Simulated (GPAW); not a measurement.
# Energy-loss spectra of ZnO (zincite) at finite momentum

What would EELS show for ZnO (zincite) at finite q?

Method: DFT, PBE, plane-wave PAW (GPAW data sets), scalar-relativistic, RPA, finite momentum transfer, in GPAW 26.7.0.

### Step 1. The structure

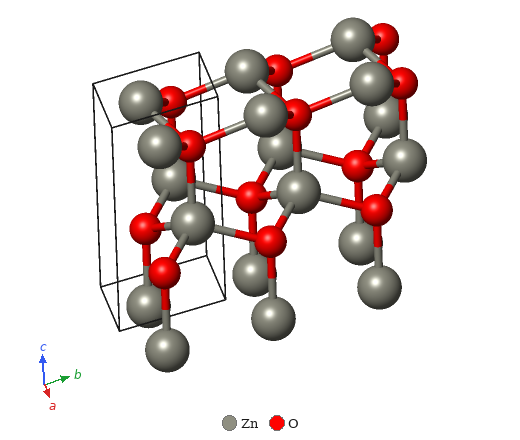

Start, viewed slightly off an axis; zinc grey, oxygen red. 2×3×1 cells are drawn. Some periodic images of atoms are drawn too.

### Step 2. Ground state

First the ground state: is it a metal or has it a gap?

This step: DFT, PBE, plane-wave PAW (GPAW data sets), scalar-relativistic, ground state (GPAW 26.7.0).

The input, gs.py:

```python
from ase import Atoms
from ase.dft.bandgap import bandgap
from gpaw import GPAW, PW, FermiDirac

atoms = Atoms(['Zn', 'Zn', 'O', 'O'],
              cell=[[3.24930800, 0.00000000, 0.00000000],
                    [-1.62465400, 2.81398327, 0.00000000],
                    [0.00000000, 0.00000000, 5.20570900]],
              scaled_positions=[[0.66666667, 0.33333333, 0.00000000],
                                [0.33333333, 0.66666667, 0.50000000],
                                [0.33333333, 0.66666667, 0.87901000],
                                [0.66666667, 0.33333333, 0.37901000]],
              pbc=[True, True, True])
atoms.calc = GPAW(mode=PW(400), xc='PBE', kpts={'size': (8, 8, 5), 'gamma': True},
                  occupations=FermiDirac(0.05), maxiter=150, txt='gs.txt')
print('energy (eV)', atoms.get_potential_energy())
print('Fermi level (eV)', atoms.calc.get_fermi_level())
print('valence electrons', atoms.calc.get_number_of_electrons())
print('gap (eV)', bandgap(atoms.calc, output=None)[0])
print('direct gap (eV)', bandgap(atoms.calc, direct=True, output=None)[0])
atoms.calc.write('gs.gpw')
```

Launch:

```console
OMP_NUM_THREADS=1 python gs.py
```

Numbers of over 12 decimals in the logs are rounded to 6 here.

The program printed:

```text
__  _  _
 | _ |_)|_||  |
 |__||  | ||/\| - 26.7.0

Versions:
  Python: 3.12.14
  ASE:    3.29.0
  Numpy:  2.5.5
  Scipy:  1.18.1
  Libxc:  7.0.0

Input parameters:
  mode=PW(ecut=400.0),
  kpts=MonkhorstPack(size=(8, 8, 5), gamma=True),
  maxiter=150,
  occupations=Occupations(name='fermi-dirac', width=0.05, fixmagmom=False),
  xc=XC(name='PBE')

Diagonalizing LCAO Hamiltonian
Converting LCAO to pw mode

        O

[...]
|         10 |        -0.333 |     2.000 |
|         11 |        -0.333 |     2.000 |
[...]
|         24 |        18.073 |     0.000 |
|         25 |        18.077 |     0.000 |

Gap: 0.638 eV
Transition (v -> c):
  (s=0, k=0, n=17, [0.00, 0.00, 0.00]) -> (s=0, k=0, n=18, [0.00, 0.00, 0.00])
No difference between direct/indirect transitions

--- standard output ---
energy (eV) -14.724783
Fermi level (eV) 4.338999
valence electrons 36.0
gap (eV) 0.637992
direct gap (eV) 0.637992
[key lines of the parts left out:]
Converged in 10 steps
Free energy:     -14.724792
dipole moment: (-0.000222, 0.000128, -8.203549)  # |e|*Ang
```

Run time: 30 s. Hardware: 1 thread of Arm Neoverse V2, shared host; peak memory 0.18 GiB.

Numbers from this step:

| Property | Result |
| --- | --- |
| energy | -14.72 eV |
| Fermi energy | 4.339 eV |
| gap on the k-mesh | 0.6380 eV |
| direct gap on the mesh | 0.6380 eV |
| electrons | 36 |

There is a gap, 0.64 eV on this mesh (points off the mesh can give less).

### Step 3. Bands for the response

The response needs many more empty bands than the density does.

This step: DFT, PBE, plane-wave PAW (GPAW data sets), scalar-relativistic, bands at fixed density (GPAW 26.7.0).

The input, nscf.py:

```python
from ase.dft.bandgap import bandgap
from gpaw import GPAW, FermiDirac

calc = GPAW('gs.gpw').fixed_density(kpts={'size': (12, 12, 6), 'gamma': True}, nbands=44, convergence={'bands': 38},
                                    occupations=FermiDirac(0.001), txt='nscf.txt')
print('gap (eV)', bandgap(calc, output=None)[0])
print('direct gap (eV)', bandgap(calc, direct=True, output=None)[0])
calc.write('full.gpw', mode='all')
```

Launch:

```console
OMP_NUM_THREADS=1 python nscf.py
```

The program printed:

```text
Diagonalizing LCAO Hamiltonian
Converting LCAO to pw mode
convergence criteria:
- Maximum integral of absolute [eigenst]ate change: 4e-08 eV^2 / valence electron
maximum number of iterations: 150

SCF iterations
|iter     |      energy | eigst |  dens |
|iter:   1||             | +3.23 |       |
|iter:   2||             | +2.35 |       |
|iter:   3||             | +1.89 |       |
[...]
|iter:  18||             | -6.50 |       |
|iter:  19||             | -7.06 |       |
|iter:  20||             | -7.56c|       |
SCF steps: 20
  __  _  _
 | _ |_)|_||  |
 |__||  | ||/\| - 26.7.0

Versions:
  Python: 3.12.14
  ASE:    3.29.0
  Numpy:  2.5.5
  Scipy:  1.18.1
  Libxc:  7.0.0

Input parameters:
  mode=PW(ecut=400.0),
  convergence={'bands': 38},
  gpts=array([15, 15, 25]),
  kpts=MonkhorstPack(size=(12, 12, 6), gamma=True),
  maxiter=150,
  nbands=44,
  occupations=Occupations(name='fermi-dirac', width=0.001, fixmagmom=False),
  parallel={},
  xc=XC(name='PBE')

--- standard output ---
gap (eV) 0.637992
direct gap (eV) 0.637992
```

It took 4 min on 1 thread; peak memory 0.35 GiB.

### Step 4. Loss at finite momentum

At finite momentum transfer the loss function −Im 1/ε shows plasmons and single-particle transitions.

This step: DFT, PBE, plane-wave PAW (GPAW data sets), scalar-relativistic, RPA, finite momentum transfer (GPAW 26.7.0).

The input, eels.py:

```python
import numpy as np
from gpaw.response.df import DielectricFunction

df = DielectricFunction('full.gpw', frequencies={'type': 'nonlinear', 'domega0': 0.03, 'omega2': 8},
                        ecut=30,
                        eta=0.15,
                        nbands=38,
                        txt='df.txt')
for i, q_c in enumerate([[0.0000000000, 0.0000000000, 0.1666666667], [0.0000000000, 0.0000000000, 0.3333333333], [0.0000000000, 0.0000000000, 0.5000000000]]):
    df.get_eels_spectrum(xc='RPA', q_c=np.array(q_c), filename=f'eels_{i}.csv')
```

Launch:

```console
OMP_NUM_THREADS=1 python eels.py
```

The program printed:

```text
Using integrator: PointIntegrator
NonLinearFrequencyDescriptor(from 0.000 to 49.845 eV, 465 points)
Nonperiodic BCs:  [False False False]
Using integrator: PointIntegrator
NonLinearFrequencyDescriptor(from 0.000 to 49.845 eV, 465 points)
Nonperiodic BCs:  [False False False]

Calculating chi0 body with:
    Ground state adapter containing:
    Number of spins: 1
    Number of kpoints: 864
    Number of irreducible kpoints: 242
    Number of completely occupied states: 18
    Number of partially occupied states: 18

    Linear response parametrization:
    q_c: [0.0, 0.0, 0.1666666667]
    Number of frequency points: 465
    Planewave cutoff: 30.0
    Number of bands: 38
    Number of planewaves: 23
    Broadening (eta): 0.15

Integrating chi0 body.

Symmetries of q_c:
    Direct symmetries (Uq -> q): 2
    Indirect symmetries (TUq -> q): 0
In total 2 allowed symmetries.

468 groups of equivalent kpoints. 45.833333% reduction.

Integral kind: spectral function
```

Run time: 32 s. Hardware: 1 thread; peak memory 0.25 GiB.

Read-outs, printed or worked out from the files:

```
centre of weight of the strongest loss peak in the window : 20.58 eV
```

The loss function −Im 1/ε(q,E) has structure finer than the step of the table below, so its rows give means over 2.5 eV, whole bins alone (the curve runs from 0 to 25.4 eV). Peaks (eV: height): q = 0.20 Å⁻¹ 20.44: 1.77; q = 0.40 Å⁻¹ 20.19: 1.67; q = 0.60 Å⁻¹ 20.44: 1.47.

The momentum lies along (0.00, 0.00, 1.00); shown as far as the bands summed reach, 25 eV; sum at mesh points, not converged in k. The loss function −Im 1/ε(q,E) by energy loss; means over each step:

```tsv
energy loss (eV)	q = 0.20 Å⁻¹	q = 0.40 Å⁻¹	q = 0.60 Å⁻¹
2.5	0.0840	0.0616	0.0331
5.0	0.107	0.0991	0.0925
7.5	0.177	0.150	0.125
10.0	0.204	0.212	0.218
12.5	0.249	0.265	0.283
15.0	0.501	0.481	0.454
17.5	0.876	0.828	0.779
20.0	1.57	1.46	1.27
22.5	1.20	1.15	1.04
```

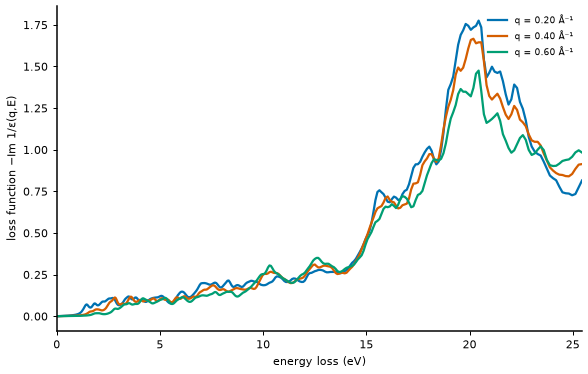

Loss function −Im 1/ε(q,E) against energy loss.

### Step 5. Summary of results

```json
{"centre of weight of the strongest loss peak in the window (loss at finite momentum, q = 0.20 per Å)": "20.6 eV"}
```

At q = 0.20 Å⁻¹ the loss function has distinct maxima near 15.6 eV, 18.0 eV, 20.4 eV and 22.2 eV. Heights and fine structure depend on the k-mesh and the broadening typed. The window ends at 25 eV, and stronger loss can lie above it. Excitons are missing, and the PBE gap sets the onset of loss too low as a rule. Besides steps told in other documents, this task had 1 run with a known fault of program or setting; those not told in a step above aren't shown.

[Machine, clock and banner lines and Python warnings are left out of the logs.]

[Logs are printed without paths, hosts, clocks, repeated set-up lines and the standing remarks that a program may print on its own settings, such as how far it seeks lower states.]

[Hosts, paths, dates, database ids (printed as entryN), source tags and the programs' standing remarks are cut or masked in the printed files.]
